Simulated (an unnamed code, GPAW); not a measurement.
# Second-order optical response of LiHClF (model structure)

Aim: the second-order susceptibility of LiHClF (model structure), which has no centre of inversion. The structure is a model built here, which may or may not match a known phase. It was built so: 1 of the 2 F atoms of the cell replaced by Cl in the R-3m structure of LiHF2. The cell is first relaxed with the unnamed code.

Program: GPAW 26.7.0. Level of theory: DFT, LDA, plane-wave PAW (GPAW data sets), scalar-relativistic, independent-particle second-harmonic generation. Results are calculated unless marked as measured.

**1. The starting structure**

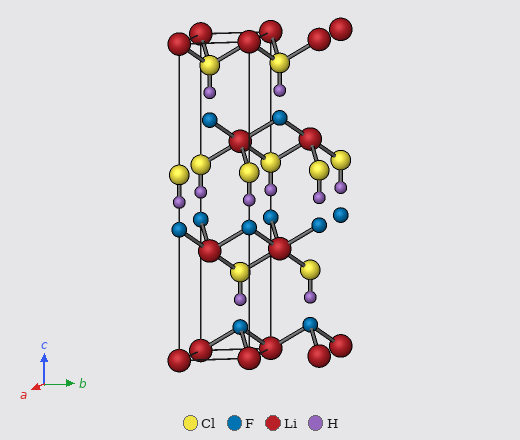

Start, viewed slightly off an axis; chlorine yellow, fluorine blue, lithium red, hydrogen purple. 1×2×1 cells are drawn. This picture shows the conventional cell, with its axes. Bonds to atoms that aren't drawn are left out. Some periodic images of atoms are drawn too.

**2. Relaxation**

The structure was built or cut out here, so it is relaxed before any spectrum is computed.

This step: DFT, LDA, plane-wave PAW, default files, scalar-relativistic, relaxation (unnamed code).

The input, input.yaml:

```yaml
crystal:
  lattice:
    - [1.68461302, 0.97261178, 5.01449419]
    - [-1.68461302, 0.97261178, 5.01449419]
    - [0.0, -1.94522356, 5.01449419]
  atoms:
    - { symbol: Cl, position: [0.58669812, 0.58669812, 0.58669812] }
    - { symbol: F, position: [0.41330188, 0.41330188, 0.41330188] }
    - { symbol: Li, position: [0.0, 0.0, 0.0] }
    - { symbol: H, position: [0.5, 0.5, 0.5] }
kpoints:
  mp_grid: { grid: [8, 8, 8] }
scf:
  occupations: { method: fermi_dirac, width: 0.05 }
hamiltonian:
  xc: lda
output:
  forces: true
  stress: true
relax:
  f_tol: 0.02
  max_steps: 50
  cell: {}
```

Run with:

```
dft run input.yaml --threads 1 --pin off --max-ram 4096MiB --backend cpu --events-out ev --progress --plain --runs-dir out
```

Numbers of over 12 decimals in the logs are rounded to 6 here.

The log of the run:

```text
[...]
cell:  # Å, volume = 51.5085 Å³
    - [1.721249, 0.993764, 5.018806]
    - [-1.721249, 0.993764, 5.018806]
    - [0, -1.987527, 5.018806]
  atoms:
    - { symbol: Cl, position: [0.593528, 0.593528, 0.593528] }
    - { symbol: F, position: [0.412924, 0.412924, 0.412924] }
    - { symbol: Li, position: [0.011059, 0.011059, 0.011059] }
    - { symbol: H, position: [0.482489, 0.482489, 0.482489] }
[key lines of the parts left out:]
SCF converged after 6 iterations
Free energy (F): -2059.163868 eV
Fermi energy:    3.393374 eV
P = ⅓ Tr σ = 0.0032 GPa (0.032 kbar)
```

The job ended after 38 s (1 thread of Arm Neoverse V2, shared host; peak memory 0.34 GiB).

Step by step:

```tsv
step	energy less that of the first step (eV)	largest force component (eV/Å)	pressure (GPa)	volume (Å³)
1	0.0000	3.8862	4.42	49.30
2	-0.3383	2.2010	2.48	48.86
3	-0.5102	1.0676	0.61	48.46
4	-0.5626	0.6928	0.87	48.33
5	-0.5984	0.6465	1.33	49.22
6	-0.6215	0.1645	-0.15	49.82
7	-0.6325	0.0280	0.14	50.55
8	-0.6323	0.0131	-0.04	51.08
9	-0.6324	0.0081	0.01	51.01
10*	-0.6380	0.0099	0.20	51.01
11	-0.6374	0.0140	0.02	51.36
12	-0.6371	0.0071	-0.01	51.51
13*	-0.6384	0.0076	0.00	51.51
```

Relaxation steps marked * repeat the geometry before them on a plane-wave basis chosen anew for their cell, so energy and pressure can jump there.

The run keeps the 6 symmetry operations that it works with, so distortions that break them were not tested.

```tsv
conventional cell, symmetrised	before	after	change
a (Å)	3.369	3.442	+2.2 %
b (Å)	3.369	3.442	+2.2 %
c (Å)	15.043	15.056	+0.1 %
volume (Å³/atom)	12.32	12.88	+4.5 %
```

The atoms that moved most (Å, as changes of fractional coordinates times the final cell):

```tsv
atom	dx	dy	dz	length
H4	0.000	0.000	-0.264	0.264
Li3	0.000	0.000	0.167	0.167
Cl1	0.000	0.000	0.103	0.103
F2	0.000	0.000	-0.006	0.006
```

Final coordinates:

```cif
data_structure
_symmetry_space_group_name_H-M 'P 1'
_symmetry_Int_Tables_number 1
_cell_length_a 5.3980
_cell_length_b 5.3980
_cell_length_c 5.3980
_cell_angle_alpha 37.189
_cell_angle_beta 37.189
_cell_angle_gamma 37.189
_cell_volume 51.51
loop_
_atom_site_label
_atom_site_type_symbol
_atom_site_fract_x
_atom_site_fract_y
_atom_site_fract_z
_atom_site_occupancy
Cl1 Cl 0.59353 0.59353 0.59353 1
F2 F 0.41292 0.41292 0.41292 1
Li3 Li 0.01106 0.01106 0.01106 1
H4 H 0.48249 0.48249 0.48249 1
```

The relaxation ends with a largest force component of 0.0076 eV/Å and a pressure of 0.00 GPa.

**3. Ground state**

First the ground state: is it a metal or has it a gap?

This step: DFT, LDA, plane-wave PAW (GPAW data sets), scalar-relativistic, ground state (GPAW 26.7.0).

The input, gs.py:

```python
from ase import Atoms
from ase.dft.bandgap import bandgap
from gpaw import GPAW, PW, FermiDirac

atoms = Atoms(['Cl', 'F', 'Li', 'H'],
              cell=[[1.72124923, 0.99376371, 5.01880576],
                    [-1.72124923, 0.99376371, 5.01880576],
                    [0.00000000, -1.98752742, 5.01880576]],
              scaled_positions=[[0.59352753, 0.59352753, 0.59352753],
                                [0.41292371, 0.41292371, 0.41292371],
                                [0.01105931, 0.01105931, 0.01105931],
                                [0.48248946, 0.48248946, 0.48248946]],
              pbc=[True, True, True])
atoms.calc = GPAW(mode=PW(450), xc='LDA', kpts={'size': (8, 8, 8), 'gamma': True},
                  occupations=FermiDirac(0.05), maxiter=150, txt='gs.txt')
print('energy (eV)', atoms.get_potential_energy())
print('Fermi level (eV)', atoms.calc.get_fermi_level())
print('valence electrons', atoms.calc.get_number_of_electrons())
print('gap (eV)', bandgap(atoms.calc, output=None)[0])
print('direct gap (eV)', bandgap(atoms.calc, direct=True, output=None)[0])
atoms.calc.write('gs.gpw')
```

Run with:

```
OMP_NUM_THREADS=1 python gs.py
```

The log of the run:

```text
__  _  _
 | _ |_)|_||  |
 |__||  | ||/\| - 26.7.0

Versions:
  Python: 3.12.14
  ASE:    3.29.0
  Numpy:  2.5.5
  Scipy:  1.18.1
  Libxc:  7.0.0

Input parameters:
  mode=PW(ecut=450.000000),
  kpts=MonkhorstPack(size=(8, 8, 8), gamma=True),
  maxiter=150,
  occupations=Occupations(name='fermi-dirac', width=0.05, fixmagmom=False),
  xc=XC(name='LDA')

Diagonalizing LCAO Hamiltonian
Converting LCAO to pw mode

       Cl
[...]
|         11 |        11.251 |     0.000 |
|         12 |        11.294 |     0.000 |

Gap: 4.601 eV
Transition (v -> c):
  (s=0, k=149, n=7, [0.50, 0.50, 0.50]) -> (s=0, k=0, n=8, [0.00, 0.00, 0.00])
Direct/indirect transitions are different
Direct gap: 4.631 eV
Transition at: (s=0, k=0, n=7, [0.00, 0.00, 0.00])

--- standard output ---
energy (eV) -16.550703
Fermi level (eV) 2.151088
valence electrons 16.0
gap (eV) 4.600601
direct gap (eV) 4.630606
[key lines of the parts left out:]
Converged in 9 steps
Free energy:     -16.550703
dipole moment: (0.000000, 0.000000, -6.954947)  # |e|*Ang
```

Numbers from this step:

* energy: -16.55 eV
* Fermi energy: 2.151 eV
* gap on the k-mesh: 4.601 eV
* direct gap on the mesh: 4.631 eV
* electrons: 16

There is a gap, 4.60 eV on this mesh (points off the mesh can give less).

**4. Momentum matrix elements**

Second-order sums need momentum matrix elements between all pairs of bands on a mesh that isn't folded by the point group.

This step: DFT, LDA, plane-wave PAW (GPAW data sets), scalar-relativistic, bands at fixed density, momentum matrix elements (GPAW 26.7.0).

The input, nlo.py:

```python
from ase.dft.bandgap import bandgap
from gpaw import GPAW, FermiDirac
from gpaw.nlopt.matrixel import make_nlodata

calc = GPAW('gs.gpw').fixed_density(kpts={'size': (8, 8, 8), 'gamma': True}, nbands=30, convergence={'bands': 24},
                                    occupations=FermiDirac(0.001), symmetry={'point_group': False, 'time_reversal': True}, txt='nlo.txt')
print('gap (eV)', bandgap(calc, output=None)[0])
print('direct gap (eV)', bandgap(calc, direct=True, output=None)[0])
calc.write('nlo.gpw', mode='all')
make_nlodata('nlo.gpw', ni=0, nf=24).write('mml.npz')
```

Run with:

```
OMP_NUM_THREADS=1 python nlo.py
```

The log of the run:

```text
Diagonalizing LCAO Hamiltonian
Converting LCAO to pw mode
convergence criteria:
- Maximum integral of absolute [eigenst]ate change: 4e-08 eV^2 / valence electron
maximum number of iterations: 150

SCF iterations
|iter     |      energy | eigst |  dens |
|iter:   1||             | +2.81 |       |
|iter:   2||             | +1.32 |       |
|iter:   3||             | -0.70 |       |
[...]
|iter:   7||             | -6.49 |       |
|iter:   8||             | -7.37 |       |
|iter:   9||             | -8.02c|       |
SCF steps: 9
  __  _  _
 | _ |_)|_||  |
[...]
--------------------------------------------------------------------
Compute the momentum matrix elements:         3.297     0.005   0.2% |
 Contribution from PAW corrections:           1.071     1.071  32.5% |------------|
 Contribution from pseudo wave functions:     2.222     2.222  67.4% |--------------------------|
Get energies and fermi levels:                0.000     0.000   0.0% |
Other:                                        0.000     0.000   0.0% |
--------------------------------------------------------------------
Total:                                                  3.298 100.0%
```

**5. Second-harmonic generation**

χ(2) couples two photons to one and vanishes in a crystal with a centre of inversion.

This step: DFT, LDA, plane-wave PAW (GPAW data sets), scalar-relativistic, independent-particle second-harmonic generation (GPAW 26.7.0).

The input, shg.py:

```python
import numpy as np
from gpaw.mpi import world
from gpaw.nlopt.basic import NLOData
from gpaw.nlopt.shg import get_shg

nlodata = NLOData.load('mml.npz', comm=world)
w = np.linspace(0.05, 6, 121)
for pol in ['xxy', 'xxz', 'zxx', 'zzz']:
    x = get_shg(nlodata, freqs=w, eta=0.1, pol=pol, eshift=0, gauge='lg', out_name=f'shg_{pol}.npy')
    np.savetxt(f'shg_{pol}.txt', np.c_[w, x[1].real * 1e12, x[1].imag * 1e12], fmt='%.5g', header='eV, Re and Im chi(2) in pm/V')
```

Run with:

```
OMP_NUM_THREADS=1 python shg.py
```

The log of the run:

```text

--- standard output ---
Calculating SHG spectrum (in 1 cores).
Calculation in the lg gauge for element xxy.
[...]
```

Read-outs, printed or worked out from the files:

| Property | Result |
| --- | --- |
| largest chi(2) component at low energy | 1.704 pm/V |
| largest chi(2) at a resonance | 68.71 pm/V |

Sum at mesh points, not converged in k. The |χ(2)(−2ω;ω,ω)| by pump photon energy:

```tsv
pump photon energy (eV)	xxy (pm/V)	xxz (pm/V)	zxx (pm/V)	zzz (pm/V)
0.5	0.0747	0.289	1.74	1.32
1.0	0.120	0.371	1.86	1.35
1.5	0.243	0.562	2.10	1.39
2.0	0.700	1.09	2.54	1.36
2.5	3.14	2.50	3.40	0.830
3.0	3.52	4.64	7.97	3.70
3.5	3.22	5.89	5.84	17.8
4.0	3.67	5.84	8.50	30.5
4.5	6.72	10.3	17.3	56.9
5.0	11.4	22.1	12.7	45.2
5.5	16.6	23.9	17.0	16.2
6.0	5.78	15.1	46.9	43.2
```

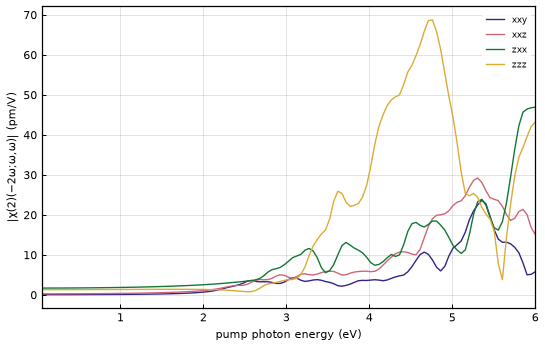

|χ(2)(−2ω;ω,ω)|, plotted against pump photon energy.

**6. Results**

| Property | Result |
| --- | --- |
| largest chi(2) component at low energy (second-harmonic generation, zxx) | 1.70 pm/V |

What this shows: The largest component at low energy is 1.70 pm/V; the highest resonance of the components run reaches 69 pm/V on the program's fine grid, a height that hangs on mesh and broadening. Heights and fine structure depend on the k-mesh and the broadening typed. These are independent-particle sums without local fields or excitons, and a gap that is too small makes χ(2) too large. Far below the gap xxz and zxx should agree (Kleinman symmetry); they don't here, so these values are doubtful. Second-order sums converge slowly in k, and this mesh is coarse, so single components can be off by a large factor. Besides steps told in other documents, this task had 1 step that the program refused or didn't finish and 2 runs with a known fault of program or setting; those not told in a step above aren't shown.

[Machine, clock and banner lines and Python warnings are left out of the logs.]

[Logs are printed without paths, hosts, clocks, repeated set-up lines and the standing remarks that a program may print on its own settings, such as how far it seeks lower states.]

[Hosts, paths, dates, database ids (printed as entryN), source tags and the programs' standing remarks are cut or masked in the printed files.]
